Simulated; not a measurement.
# ZnH₂O₂: absorption of a single sheet

A sheet of ZnH₂O₂, a = 3.236 Å in the plane. Its cell was built from a single layer of MnH₂O₂, with all Mn replaced by Zn. The response was computed with LDA, from independent transitions between the bands, on a mesh of 14 × 14 × 1 k-points, with Gaussian lines of 0.17 eV full width. The curve is for a free sheet in a vacuum, with light falling on it at a right angle.

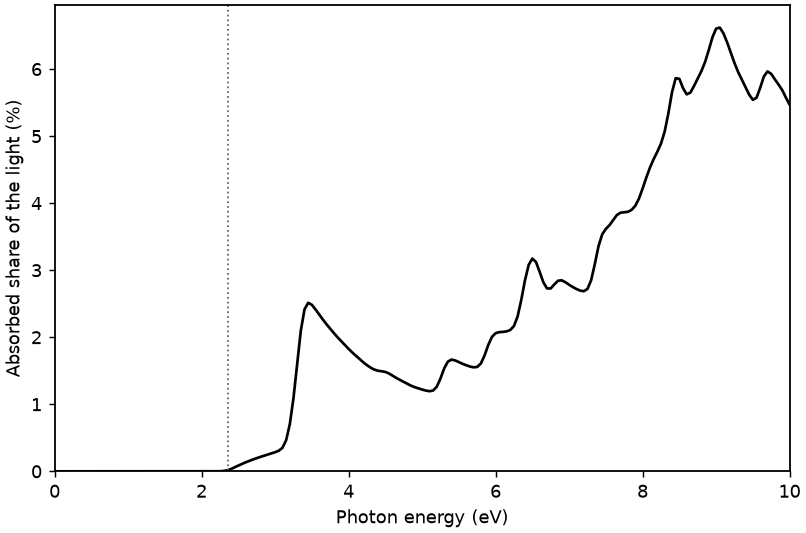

The dotted line marks the smallest vertical gap on the mesh, 2.36 eV. In the range drawn absorption is strongest at 9.1 eV, where the sheet takes up 6.6 % of the light. The first maximum lies at 3.5 eV with 2.5 %. At 3 eV it absorbs 0.3 %.

Weak waves in the curves can still stem from the k-mesh. The attraction between electron and hole, which binds excitons especially strongly in sheets, is left out. Local fields are left out too. LDA as a rule gives too small a gap, which the missing attraction, strong in sheets, offsets in part. Whether the sheet is stable in this form isn't tested.

Cost of the run (SCF and optical response, LDA, ZnH2O2, 5 atoms, k-mesh 9×9×1, cutoff 420 eV, dense mesh 14×14×1): 60 s of wall time on 4 threads of Intel Xeon Platinum 8488C (Sapphire Rapids), shared host.
